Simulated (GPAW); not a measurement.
A computed O K-edge spectrum of one site in a crystal of Mn and O, with its zero at a photon energy of about 524.3 eV (LDA puts this hole about 4 eV below PBE, itself good to a few eV). Method: GPAW, LDA + U, full core hole (charged cell) in a small cell, dipole transitions, broadening that rises with energy.

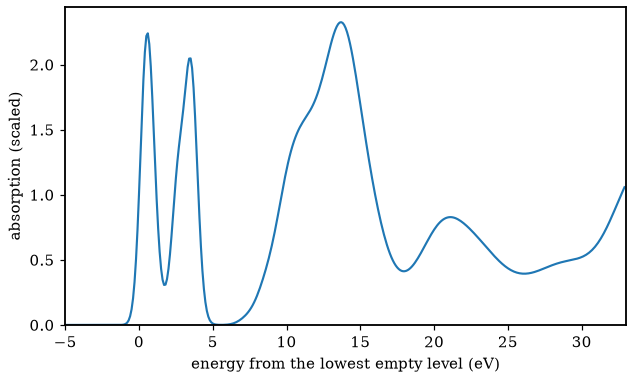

Energy from the lowest empty level; intensity scaled to a mean of 1 over the first 20 eV.

Q: What surroundings does the absorber have?

A K edge sees empty p states; the first features are O p mixed into the empty d states of the Mn neighbours, and the broad ones above probably into the cations' higher empty bands. It is atom 5 of MnO2 (Fd-3m), with 3 Mn at 1.90 Å (pyramidal, site symmetry 3m). Its main maxima below 24 eV lie at 0.6 eV (2.24), 3.5 eV (2.05), 13.7 eV (2.33) and 21.1 eV (0.83). A near-edge spectrum doesn't fix the structure by itself; it is matched against candidates. The hole lies in one spin channel, while the script sums the empty states of both and takes the lower zero; where the two channels are split, this blurs and shifts the curve. The spins start antiferromagnetically in a simple order, which needn't be the measured one; gap and edge can depend on it. The holes are only 5.7 Å apart, so the shape is probably not converged with cell size; no larger cell was run here. The mesh is coarse (0.34 Å⁻¹ between points), so small maxima may be mesh ripples. The structure is a computed Materials Project entry and may be a hypothetical form.

Run times and hardware (GPAW, LDA+U, spin-polarised, MnO2, 12 atoms, k-mesh 3×3×3, cutoff 500 eV), all on 4 MPI ranks of Intel Xeon Platinum 8559C (Emerald Rapids), shared host:

| run | spectrum's k-mesh | empty bands | core hole | wall time |
| --- | --- | --- | --- | --- |
| SCF | – | – | – | 33 s |
| core-level spectrum | 4×4×4 | 100 | FCH | 1.8 min |

[Hosts, paths, dates, database ids (printed as entryN), source tags and the programs' standing remarks are cut or masked in the printed files.]

[Lists of maxima count a maximum above −3 eV only where it reaches 4 % of the highest in the window and stands out from its surroundings by 2 % of it (1.5 % where it reaches 55 %); shoulders and weaker maxima are passed over, and of the rest the first, up to two pre-edge ones and the few strongest are named.]
